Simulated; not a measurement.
## Mn_B (−1) in a 54-atom cell of BP (F-43m)

Aim: the structure, spin and electronic states of Mn_B in BP (F-43m) with charge −1. The model is a cell of 54 host atoms with 1 B taken out and 1 Mn put in.

Program: an electronic-structure code. Level of theory: plane-wave PAW DFT, r2SCAN; relaxation and single points of a defect supercell at fixed charge in a uniform background. Results are calculated unless marked as measured.

### 1. Set-up

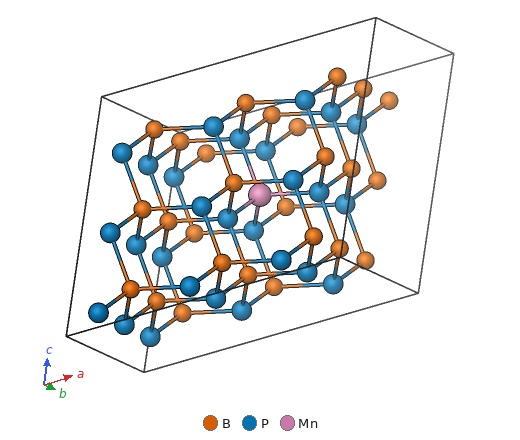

The cell as given, slightly off an axis (boron orange, phosphorus blue, manganese pink).

The cell holds 54 atoms: 26 B, 27 P and 1 Mn. Cell: a = 9.623 Å, b = 9.623 Å, c = 9.623 Å, α = 60.0°, β = 60.0°, γ = 60.0°. It derives from BP (space group F-43m). Nearest the centre at fractional (0.667, 0.333, 0.667): Mn47 at 0.00 Å, P22 at 1.96 Å, P40 at 1.96 Å, P24 at 1.96 Å, P28 at 1.96 Å, B41 at 3.21 Å, B35 at 3.21 Å, B29 at 3.21 Å. The cell carries charge −1.

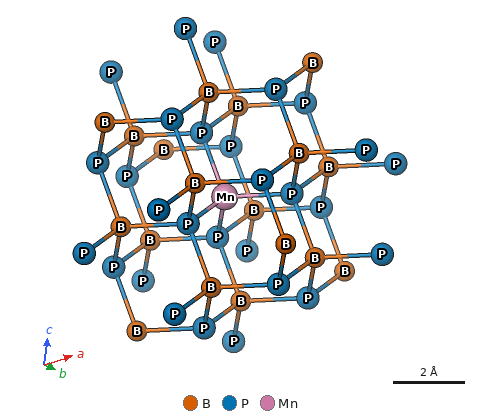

The atoms within 5 Å of the centre.

Screening for the image-charge correction: ε∞ = 9.31, ε0 = 9.42, computed on the host (DFPT, PBEsol, on the r2SCAN cell), and a cell off the functional's own equilibrium shifts the ionic part.

The cell's shortest repeat is 9.6 Å.

The run is spin-polarised, with the moment locked to 1 μB.

### 2. Geometry, r2SCAN

Each atom starts 0.05 Å or so off its site in a random direction: a symmetric start keeps its symmetry, and would miss off-centre moves and Jahn–Teller distortions. Forces are taken on a 2×2×2 shifted mesh. The cell holds 1 electron more than the neutral one, with a uniform background that keeps it neutral on the whole. The electron count is odd, so at least one spin is unpaired; this run locks the moment at 1 μB.

Input file qm1_M1.relax/input.yaml:

```yaml
crystal:
  lattice:
    - [0.0, 6.80455623, 6.80455623]
    - [6.80455623, 0.0, 6.80455623]
    - [6.80455623, 6.80455623, 0.0]
  atoms:
    - { symbol: B, position: [0.0, 0.0, 0.0] }
    - { symbol: P, position: [0.25, 0.25, 0.25] }
    - { symbol: B, position: [0.0, 0.0, 0.33333333] }
    - { symbol: P, position: [0.25, 0.25, 0.58333333] }
    - { symbol: B, position: [0.0, 0.0, 0.66666667] }
    - { symbol: P, position: [0.25, 0.25, 0.91666667] }
    - { symbol: B, position: [0.0, 0.33333333, 0.0] }
    - { symbol: P, position: [0.25, 0.58333333, 0.25] }
    - { symbol: B, position: [0.0, 0.33333333, 0.33333333] }
    - { symbol: P, position: [0.25, 0.58333333, 0.58333333] }
    - { symbol: B, position: [0.0, 0.33333333, 0.66666667] }
    - { symbol: P, position: [0.25, 0.58333333, 0.91666667] }
    - { symbol: B, position: [0.0, 0.66666667, 0.0] }
    - { symbol: P, position: [0.25, 0.91666667, 0.25] }
    - { symbol: B, position: [0.0, 0.66666667, 0.33333333] }
    - { symbol: P, position: [0.25, 0.91666667, 0.58333333] }
    - { symbol: B, position: [0.0, 0.66666667, 0.66666667] }
    - { symbol: P, position: [0.25, 0.91666667, 0.91666667] }
    - { symbol: B, position: [0.33333333, 0.0, 0.0] }
    - { symbol: P, position: [0.58333333, 0.25, 0.25] }
    - { symbol: B, position: [0.33333333, 0.0, 0.33333333] }
    - { symbol: P, position: [0.58333333, 0.25, 0.58333333] }
    - { symbol: B, position: [0.33333333, 0.0, 0.66666667] }
    - { symbol: P, position: [0.58333333, 0.25, 0.91666667] }
    - { symbol: B, position: [0.33333333, 0.33333333, 0.0] }
    - { symbol: P, position: [0.58333333, 0.58333333, 0.25] }
    - { symbol: B, position: [0.33333333, 0.33333333, 0.33333333] }
    - { symbol: P, position: [0.58333333, 0.58333333, 0.58333333] }
    - { symbol: B, position: [0.33333333, 0.33333333, 0.66666667] }
    - { symbol: P, position: [0.58333333, 0.58333333, 0.91666667] }
    - { symbol: B, position: [0.33333333, 0.66666667, 0.0] }
    - { symbol: P, position: [0.58333333, 0.91666667, 0.25] }
    - { symbol: B, position: [0.33333333, 0.66666667, 0.33333333] }
    - { symbol: P, position: [0.58333333, 0.91666667, 0.58333333] }
    - { symbol: B, position: [0.33333333, 0.66666667, 0.66666667] }
    - { symbol: P, position: [0.58333333, 0.91666667, 0.91666667] }
    - { symbol: B, position: [0.66666667, 0.0, 0.0] }
    - { symbol: P, position: [0.91666667, 0.25, 0.25] }
    - { symbol: B, position: [0.66666667, 0.0, 0.33333333] }
    - { symbol: P, position: [0.91666667, 0.25, 0.58333333] }
    - { symbol: B, position: [0.66666667, 0.0, 0.66666667] }
    - { symbol: P, position: [0.91666667, 0.25, 0.91666667] }
    - { symbol: B, position: [0.66666667, 0.33333333, 0.0] }
    - { symbol: P, position: [0.91666667, 0.58333333, 0.25] }
    - { symbol: B, position: [0.66666667, 0.33333333, 0.33333333] }
    - { symbol: P, position: [0.91666667, 0.58333333, 0.58333333] }
    - { symbol: Mn, position: [0.66666667, 0.33333333, 0.66666667], spin: 1.0 }
    - { symbol: P, position: [0.91666667, 0.58333333, 0.91666667] }
    - { symbol: B, position: [0.66666667, 0.66666667, 0.0] }
    - { symbol: P, position: [0.91666667, 0.91666667, 0.25] }
    - { symbol: B, position: [0.66666667, 0.66666667, 0.33333333] }
    - { symbol: P, position: [0.91666667, 0.91666667, 0.58333333] }
    - { symbol: B, position: [0.66666667, 0.66666667, 0.66666667] }
    - { symbol: P, position: [0.91666667, 0.91666667, 0.91666667] }
  host:
    repeats: [3, 3, 3]
    atoms:
      - { symbol: B, position: [0.0, 0.0, 0.0] }
      - { symbol: P, position: [0.75, 0.75, 0.75] }
total_charge: -1
basis:
  ecutwfc: 500
  xc_grid: 2
hamiltonian:
  xc: r2scan
  pseudopotentials: { kind: paw, paw: { folder: soft_1 } }
kpoints:
  mp_grid: { grid: [2, 2, 2], shift: [0.5, 0.5, 0.5] }
magnetization:
  spin_polarized: true
  initial_magnetization: 1
  spin_locking: { lock_magnetization: hard }
scf:
  occupations: { method: fixed }
  max_iter: 80
output:
  forces: true
  charged_corrections:
    epsilon: 9.31
    static_epsilon: 9.42
    defect_position: [0.666667, 0.333333, 0.666667]
relax:
  f_tol: 0.02
  max_steps: 80
  random_displacement: { amplitude: 0.05, seed: 1778 }
checkpoint:
  write: "../qm1_M1.relax.run"
  compress: false
  write_wavefunctions: true
  write_every: 100000
```

Command:

```
dft run input.yaml --threads 4 --pin off --max-ram 7536MiB --backend cpu --events-out ev --progress --plain --runs-dir out
```

Numbers of over 12 decimals in the logs are rounded to 6 here.

What it wrote:

```text
[... repeated set-up lines and file paths are left out, and long positions are rounded to six places ...]
Warning: This run holds its total moment fixed (magnetization.spin_locking.lock_magnetization: hard) and mixes its density by anderson or broyden (scf.mixing.algorithm, typed or taken by auto). [...]
Engine: dft, aarch64-unknown-linux-gnu
Pseudopotentials: kind: paw
Pseudopotential: B, paw, valence charge 3, recommended cutoff 500 eV (meta_gga), soft_1/B.paw
Pseudopotential: P, paw, valence charge 5, recommended cutoff 500 eV (meta_gga), soft_1/P.paw
Pseudopotential: Mn, paw, valence charge 15, recommended cutoff 500 eV (meta_gga), soft_1/Mn.paw
Functional definition: r2SCAN
  parameter k0 = 0.174
  parameter k1 = 0.065
  parameter a1 = 4.9479
  exchange = r2scan_x(k0 = k0, k1 = k1, a1 = a1)
  correlation = r2scan_c
Crystal: 54 atoms, lattice volume = 630.129 Å³
Basis set: ecut = 500 eV, 16049 PW (Γ), exchange–correlation on 144×144×144 points (8 copies of the dense FFT grid, shifted against one another)
Bands: 169, of which v1, the nominal top of the filled ones, is band 115 counted from 1 (114 counted from 0)
Symmetry: 1 space group operations
k-points: 4 of 8 (time reversal used)
Non-local potential: B, projectors of the file, l = 0: 2, l = 1: 2, l = 2: 1
Non-local potential: P, projectors of the file, l = 0: 2, l = 1: 2, l = 2: 1
Non-local potential: Mn, projectors of the file, l = 0: 3, l = 1: 2, l = 2: 3, l = 3: 1
PAW form: soft (Blöchl's): semilocal exchange-correlation on the pseudo side does not see the compensation charge
PAW frozen core: B, regenerated for the run's functional (the file was generated under x = pbe(κ = 0.804, μ = 0.219515), c = pbe(β = 0.066725))
PAW frozen core: P, regenerated for the run's functional (the file was generated under x = pbe(κ = 0.804, μ = 0.219515), c = pbe(β = 0.066725))
PAW frozen core: Mn, regenerated for the run's functional (the file was generated under x = pbe(κ = 0.804, μ = 0.219515), c = pbe(β = 0.066725))
PAW one-centre angular grid: B, 302 points (default); XC on 223 of its mesh's 2233 points in the sphere
PAW one-centre angular grid: P, 302 points (default); XC on 160 Gauss nodes
PAW one-centre angular grid: Mn, 590 points (default); XC on 160 Gauss nodes
Initial density: superposition of atomic densities (chi_scale 0.1, normalization cell, long waves kept (reshape's long-wave potential 0.16 eV rms))
Starting moments: Σ|m| = 1 μB on 1 of 54 sites
Initial wavefunctions: pseudopotential atomic-orbital guess
Functional: x = r2scan, c = r2scan; τ floored in thin density (d = 2e-4 eV/Å³)
SCF iter   1: F=—  HF=-28502.551871 eV  |F-HF|=—  |Δ(HF+E_count)|=         —  Δρ=7.45e-2 (↑6.01e-2 ↓7.45e-2)  dr2=1.71e2  dr2_τ=1.65e0  dr2_m=4.91e-1  M=1.000 μB ∫|m|=1.010 μB  β_m=1.20  ethr=3.10e-3  ⟨swp⟩=5.0  Hψ=4930  notcnv=0  defer=400
preconditioner: auto → Resta (q_TF=auto, 2.305 Å⁻¹)  ε∞=4.6  [insulator: Δε(μ)=0.146 eV  Ē_g=11.575 eV  n_scr=136 (ndim 8)  ℏωp=22.0 eV  f_vac=0.000  ε∞_Penn≈4.6]
spin=Collinear: Resta preconditioning applied to the charge; magnetization (m = ρ↑ − ρ↓) channel mixes plain (no charge-response kernel on spin).
SCF iter   2: F=—  HF=-28490.441091 eV  |F-HF|=—  |Δ(HF+E_count)|=    1.21e1  Δρ=5.74e-2 (↑5.59e-2 ↓5.74e-2)  dr2=7.74e1  dr2_τ=5.63e-1  dr2_m=1.29e-2  M=1.000 μB ∫|m|=1.036 μB  β_m=1.20  ethr=3.10e-3  ⟨swp⟩=5.6  Hψ=2705  notcnv=0  defer=404  κ⁻¹=1.0e0(r=1)
SCF iter   3: F=—  HF=-28484.411306 eV  |F-HF|=—  |Δ(HF+E_count)|=    6.03e0  Δρ=2.66e-2 (↑2.66e-2 ↓2.51e-2)  dr2=2.07e1  dr2_τ=3.77e-2  dr2_m=6.76e-2  M=1.000 μB ∫|m|=1.090 μB  β_m=1.20  ethr=3.10e-3  ⟨swp⟩=3.8  Hψ=2433  notcnv=0  defer=411  κ⁻¹=1.0e-2(r=2)
SCF iter   4: F=—  HF=-28481.432390 eV  |F-HF|=—  |Δ(HF+E_count)|=    2.98e0  Δρ=1.12e-2 (↑1.12e-2 ↓8.94e-3)  dr2=1.74e0  dr2_τ=1.47e-2  dr2_m=1.52e-1  M=1.000 μB ∫|m|=1.200 μB  β_m=1.20  ethr=3.10e-3  ⟨swp⟩=3.0  Hψ=2397  notcnv=0  defer=409  κ⁻¹=2.9e-3(r=3)
SCF iter   5: F=—  HF=-28481.626877 eV  |F-HF|=—  |Δ(HF+E_count)|=   1.94e-1  Δρ=4.99e-3 (↑4.99e-3 ↓4.91e-3)  dr2=6.56e-1  dr2_τ=2.28e-3  dr2_m=8.41e-4  M=1.000 μB ∫|m|=1.138 μB  β_m=1.20  ethr=7.62e-4  ⟨swp⟩=2.0  Hψ=2309  notcnv=0  defer=407  κ⁻¹=5.9e-4(r=4)
SCF iter   6: F=—  HF=-28481.605366 eV  |F-HF|=—  |Δ(HF+E_count)|=   2.15e-2  Δρ=2.19e-3 (↑1.76e-3 ↓2.19e-3)  dr2=9.07e-2  dr2_τ=6.10e-4  dr2_m=4.53e-3  M=1.000 μB ∫|m|=1.097 μB  β_m=1.20  ethr=2.86e-4  ⟨swp⟩=2.4  Hψ=1904  notcnv=0  defer=420  κ⁻¹=1.1e-4(r=5)
SCF iter   7: F=—  HF=-28481.621270 eV  |F-HF|=—  |Δ(HF+E_count)|=   1.59e-2  Δρ=7.10e-4 (↑7.06e-4 ↓7.10e-4)  dr2=7.76e-3  dr2_τ=2.10e-4  dr2_m=5.69e-5  M=1.000 μB ∫|m|=1.113 μB  β_m=1.20  ethr=3.96e-5  ⟨swp⟩=3.0  Hψ=1914  notcnv=0  defer=420  κ⁻¹=7.8e-6(r=6)
SCF iter   8: F=—  HF=-28481.623111 eV  |F-HF|=—  |Δ(HF+E_count)|=   1.84e-3  Δρ=4.45e-4 (↑4.45e-4 ↓4.38e-4)  dr2=2.33e-3  dr2_τ=7.37e-5  dr2_m=9.86e-5  M=1.000 μB ∫|m|=1.121 μB  β_m=1.20  ethr=3.39e-6  ⟨swp⟩=2.0  Hψ=2284  notcnv=0  defer=420  κ⁻¹=2.0e-6(r=7)
SCF iter   9: F=—  HF=-28481.624547 eV  |F-HF|=—  |Δ(HF+E_count)|=   1.44e-3  Δρ=1.66e-4 (↑1.42e-4 ↓1.66e-4)  dr2=5.26e-4  dr2_τ=4.23e-6  dr2_m=3.82e-6  M=1.000 μB ∫|m|=1.118 μB  β_m=1.20  ethr=1.02e-6  ⟨swp⟩=3.0  Hψ=2404  notcnv=0  defer=420  κ⁻¹=2.3e-7(r=8)
SCF iter  10: F=—  HF=-28481.624663 eV  |F-HF|=—  |Δ(HF+E_count)|=   1.17e-4  Δρ=7.10e-5 (↑7.10e-5 ↓5.01e-5)  dr2=9.30e-5  dr2_τ=4.47e-7  dr2_m=2.69e-6  M=1.000 μB ∫|m|=1.116 μB  β_m=1.20  ethr=2.30e-7  ⟨swp⟩=2.0  Hψ=1885  notcnv=0  defer=420  κ⁻¹=3.0e-7(r=8)
SCF iter  11: F=—  HF=-28481.624675 eV  |F-HF|=—  |Δ(HF+E_count)|=   1.17e-5  Δρ=2.39e-5 (↑2.39e-5 ↓2.38e-5)  dr2=1.71e-5  dr2_τ=9.72e-8  dr2_m=1.30e-7  M=1.000 μB ∫|m|=1.116 μB  β_m=1.20  ethr=4.06e-8  ⟨swp⟩=2.0  Hψ=1885  notcnv=0  defer=420  κ⁻¹=9.7e-7(r=8)
SCF iter  12: F=-28481.624673 eV  HF=-28481.624674 eV  |F-HF|=1.19e-6  |Δ(HF+E_count)|=   1.25e-6  Δρ=8.40e-6 (↑8.13e-6 ↓8.40e-6)  dr2=1.70e-6  dr2_τ=4.23e-8  dr2_m=2.05e-8  M=1.000 μB ∫|m|=1.116 μB  ethr=4.37e-9  ⟨swp⟩=4.1  Hψ=3400  notcnv=0
SCF 1 converged in 12 iterations: F = -28481.624673 eV  dr2 = 1.70e-6
  greatest PAW one-centre occupation: 1.000 electrons in one spin orbital (limit 2), on the Mn atom at site 46 (counted from 0), in its partial waves of l = 1
relax step   1: F+E_penalty+E_count = -28481.62467262 eV  Δ(F+E_penalty+E_count) = +0.000e0 eV  max|allowed force component| = 4.015e0 eV/Å  Δτ_max = 0.0000 Å  (12 SCF iters, dr2 threshold 1.00e-5 eV, accepted)
[... the SCF cycles and remarks between the steps are left out from here to the last step ...]
[...]
SCF iter   4: F=—  HF=-28484.076534 eV  |F-HF|=—  |Δ(HF+E_count)|=   2.89e-5  Δρ=1.03e-4 (↑1.03e-4 ↓1.02e-4)  dr2=1.47e-4  dr2_τ=1.52e-6  dr2_m=1.46e-7  M=1.000 μB ∫|m|=1.216 μB  β_m=1.20  ethr=1.44e-7  ⟨swp⟩=2.6  Hψ=1882  notcnv=0  defer=416  κ⁻¹=4.9e-2(r=3)
SCF iter   5: F=—  HF=-28484.076547 eV  |F-HF|=—  |Δ(HF+E_count)|=   1.34e-5  Δρ=3.06e-5 (↑3.06e-5 ↓3.00e-5)  dr2=1.05e-5  dr2_τ=1.10e-7  dr2_m=1.17e-7  M=1.000 μB ∫|m|=1.217 μB  β_m=1.20  ethr=6.43e-8  ⟨swp⟩=2.5  Hψ=1891  notcnv=0  defer=416  κ⁻¹=1.7e-3(r=4)
SCF iter   6: F=—  HF=-28484.076332 eV  |F-HF|=—  |Δ(HF+E_count)|=   2.16e-4  Δρ=1.32e-5 (↑1.26e-5 ↓1.32e-5)  dr2=2.18e-6  dr2_τ=1.94e-8  dr2_m=5.14e-8  M=1.000 μB ∫|m|=1.217 μB  β_m=1.20  ethr=4.59e-9  ⟨swp⟩=2.9  Hψ=1895  notcnv=0  defer=414  κ⁻¹=9.0e-4(r=5)
SCF iter   7: F=—  HF=-28484.076334 eV  |F-HF|=—  |Δ(HF+E_count)|=   2.24e-6  Δρ=4.07e-6 (↑4.07e-6 ↓3.76e-6)  dr2=2.39e-7  dr2_τ=1.96e-9  dr2_m=1.12e-8  M=1.000 μB ∫|m|=1.218 μB  β_m=1.20  ethr=9.50e-10  ⟨swp⟩=3.0  Hψ=1904  notcnv=0  defer=414  κ⁻¹=4.5e-5(r=6)
SCF iter   8: F=—  HF=-28484.076334 eV  |F-HF|=—  |Δ(HF+E_count)|=   4.47e-7  Δρ=2.23e-6 (↑2.02e-6 ↓2.23e-6)  dr2=5.13e-8  dr2_τ=6.92e-10  dr2_m=6.21e-9  M=1.000 μB ∫|m|=1.218 μB  β_m=1.20  ethr=4.37e-11  ⟨swp⟩=5.4  Hψ=3693  notcnv=0  κ⁻¹=1.2e-5(r=7)
SCF iter   9: F=-28484.076335 eV  HF=-28484.076335 eV  |F-HF|=7.51e-8  |Δ(HF+E_count)|=   1.95e-7  Δρ=9.73e-7 (↑9.73e-7 ↓9.29e-7)  dr2=9.24e-9  dr2_τ=1.10e-10  dr2_m=1.54e-9  M=1.000 μB ∫|m|=1.218 μB  ethr=2.24e-11  ⟨swp⟩=5.0  Hψ=3439  notcnv=0
SCF 4 converged in 9 iterations: F = -28484.076335 eV  dr2 = 9.24e-9
relax step   4: F+E_penalty+E_count = -28484.07633464 eV  Δ(F+E_penalty+E_count) = -1.502e-3 eV  max|allowed force component| = 1.611e-2 eV/Å  Δτ_max = 0.0079 Å  (9 SCF iters, accepted)
NSCF: frozen V_eff on 4 k-points
the band table was solved once a step of the walk had ended and its energy, with any forces and stress, was formed, with the checks that follow a solve (8126 applications of the Hamiltonian). They found nothing against the state; [...]
iter 1 solved again at ethr=4.04e-12 eV; its pass at ethr=3.10e-3 eV (dr2=9.25e-9 eV) is discarded
SCF iter   1: F=—  HF=-28484.076335 eV  |F-HF|=—  |Δ(HF+E_count)|=         —  Δρ=9.73e-7 (↑9.73e-7 ↓9.29e-7)  dr2=9.27e-9  dr2_τ=1.10e-10  dr2_m=1.53e-9  M=1.000 μB ∫|m|=1.218 μB  β_m=1.20  ethr=4.04e-12  ⟨swp⟩=1.0  Hψ=3776  notcnv=0
SCF iter   2: F=-28484.076335 eV  HF=-28484.076335 eV  |F-HF|=5.37e-8  |Δ(HF+E_count)|=   3.10e-8  Δρ=8.72e-7 (↑6.52e-7 ↓8.72e-7)  dr2=5.52e-9  dr2_τ=6.03e-11  dr2_m=1.16e-9  M=1.000 μB ∫|m|=1.218 μB  ethr=4.04e-12  ⟨swp⟩=3.6  Hψ=3225  notcnv=0
SCF 5 converged in 2 iterations: F = -28484.076335 eV  dr2 = 5.52e-9
NSCF: frozen V_eff on 4 k-points
the band table was solved once a step of the walk had ended and its energy, with any forces and stress, was formed, with the checks that follow a solve (4999 applications of the Hamiltonian). They found nothing against the state; [...]
SCF converged after 2 iterations
Stability not checked: this state was not tested for a lower state beside it, because the mixer in use, unlike msr1, does not test its closes by its own steps (another_mixer; see scf.mixing.algorithm and scf.lower_state_search)
Magnetization: 1.0000 μB (115.0000 up, 114.0000 down)
Absolute magnetization: 1.2227 μB (∫|ρ↑−ρ↓|, with the PAW one-centre terms)
Spin contamination: 0.0407 ħ² per cell (⟨S²⟩ above its minimum at these occupations)
Per-site moments (μB) at R_I (Å): [(0.000375921, 0.810026), (0.00399768, 0.799404), (0.00074449, 0.810062), [... 51 left out ...]
Free energy (F): -28484.076335 eV
Harris-Foulkes:  -28484.076335 eV  (|F-HF|=5.37e-8)
Internal energy: -28484.076335 eV  (E = F + TS)
E sigma→0 (E₀):  -28484.076335 eV
Fermi energy:    10.990579 (↑ 10.990579, ↓ 10.017577) eV
--- Per-component energies (eV) ---
  E_band       = 242.325011
  E_kinetic    = 3568.138770
  E_local      = -5138.276969  (includes V_loc(G=0)·N_el)
  E_nonlocal   = 1511.720150
  E_hartree    = 1942.899728
  E_xc         = -2830.243248
  E_vxc        = -3080.516545  (∫ρ·V_xc dr)
  E_paw        = -18695.616574  (= ΣΔE_a)
  E_vpaw       = -648.745282  (= ΣTr[D̂ρ^β])
  E_aug_tail   = 0.000086  (compensation charges beyond the density's cutoff)
  E_vtau       = 144.204061  (kinetic-family band-sum trace: ∫τ·v_τ [+ j·A + Jᵃ·Aᵃ] dr)
  E_ewald      = -8839.482998
  E_core_change = -3.215281  (= ΣΔE_core)
  E_smearing   = -0.000000  (= −TS)
  E_closure    = 0.000000  (closes the sum)
  E_deformation_potential = -16.566252  (in the stress; not in F)
  Σ components = -28484.076335   (vs F -28484.076335, Δ=0.00e0)
--- Forces (eV/Å), atoms counted from 1 ---
  atom   1  B     -0.00226631     0.00089839     0.00090208
  atom   2  P      0.00067251    -0.00163801     0.00206142
  [... 19 atoms left out ...]
  atom  22  P      0.00468809     0.00627339     0.00255832
  [... 1 atom left out ...]
  atom  24  P     -0.00491297    -0.00704173    -0.00141108
  atom  25  B     -0.00183164     0.00243872     0.00059583
  [... 2 atoms left out ...]
  atom  28  P      0.00036227    -0.00226530    -0.00322322
  atom  29  B     -0.00991567    -0.00296288    -0.00483690
  [... 5 atoms left out ...]
  atom  35  B     -0.00359398     0.00170163    -0.00160038
  [... 4 atoms left out ...]
  atom  40  P     -0.00223839    -0.00055583    -0.00315220
  atom  41  B     -0.00205040    -0.00539466    -0.00419081
  [... 3 atoms left out ...]
  atom  45  B     -0.00417240    -0.00141464    -0.00594643
  [... 1 atom left out ...]
  atom  47  Mn     0.00862882     0.01146077     0.01609133
  [... 7 atoms left out ...]
  max |Σ_I F_I| component: 3.94e-3 eV/Å
--- Charged-cell corrections in eV (Makov–Payne, q = -1.000 e, ε = 9.420) ---
  F (periodic)     = -28484.076335  (uncorrected; the corrections below are reported, never added to it)
  E_corr1          = +0.257494  (monopole, q²α_M/2εL)
  F Makov-Payne    = -28483.818840  (F + E_corr1; no measured alignment; for a localised charge, not one spread in a band: unchecked)
  no potential alignment in this run, which stands beside a crystal: run the host's input off dft write-host-input, and read the two finished runs by dft place-levels (neither reads a slab, a wire or a sheet, whose cell leaves a vacuum)
--- Band table (eV; the first three rows and the last of 8) ---
  k-point 0 ↑: bands = ["-71.3579", "-38.9665", "-38.9648", "-38.9292", [... 161 left out ...] "15.8810", "15.8812", "16.0130", "16.1651"]
  k-point 1 ↑: bands = ["-71.3579", "-38.9665", "-38.9648", "-38.9292", [... 161 left out ...] "15.7826", "15.8649", "15.9048", "16.0661"]
  [... further k-points left out ...]
--- Relaxed structure (4 steps of the walk, 4 accepted, 0 SCFs on fresh bases) ---
  F+E_penalty+E_count = -28484.07633464 eV   max|allowed force component| = 1.611e-2 eV/Å
  atoms:
    - { symbol: B, position: [-0.000540, 0.000672, -0.000343] }
    - { symbol: P, position: [0.249206, 0.250804, 0.249403] }
    [... 19 atoms left out ...]
    - { symbol: P, position: [0.578382, 0.246086, 0.578513] }
    [... 1 atom left out ...]
    - { symbol: P, position: [0.576936, 0.244557, 0.933533] }
    - { symbol: B, position: [0.330707, 0.333555, 0.002721] }
    [... 2 atoms left out ...]
    - { symbol: P, position: [0.576980, 0.600839, 0.577162] }
    - { symbol: B, position: [0.331334, 0.333557, 0.666012] }
    [... 5 atoms left out ...]
    - { symbol: B, position: [0.330730, 0.670251, 0.666040] }
    [... 4 atoms left out ...]
    - { symbol: P, position: [0.933099, 0.244688, 0.577137] }
    - { symbol: B, position: [0.665859, -0.000961, 0.666000] }
    [... 3 atoms left out ...]
    - { symbol: B, position: [0.665846, 0.333542, 0.331495] }
    [... 1 atom left out ...]
    - { symbol: Mn, position: [0.667038, 0.334786, 0.667484] }
    [... 7 atoms left out ...]
```

The job ended after 5.6 min (4 threads of Arm Neoverse V1, shared host; peak memory 3.7 GiB).

[end of part 1 of 2]

[Logs are printed without paths, hosts, clocks, repeated set-up lines and the standing remarks that a program may print on its own settings, such as how far it seeks lower states.]

[Hosts, paths, dates, database ids (printed as entryN), source tags and the programs' standing remarks are cut or masked in the printed files.]

[A defect's name tells the site on which it was built; relaxed atoms can leave that site.]

[For some hosts the program warned that the k-mesh of the response run may be too coarse for force constants and the static dielectric constant; such warnings are not shown here.]
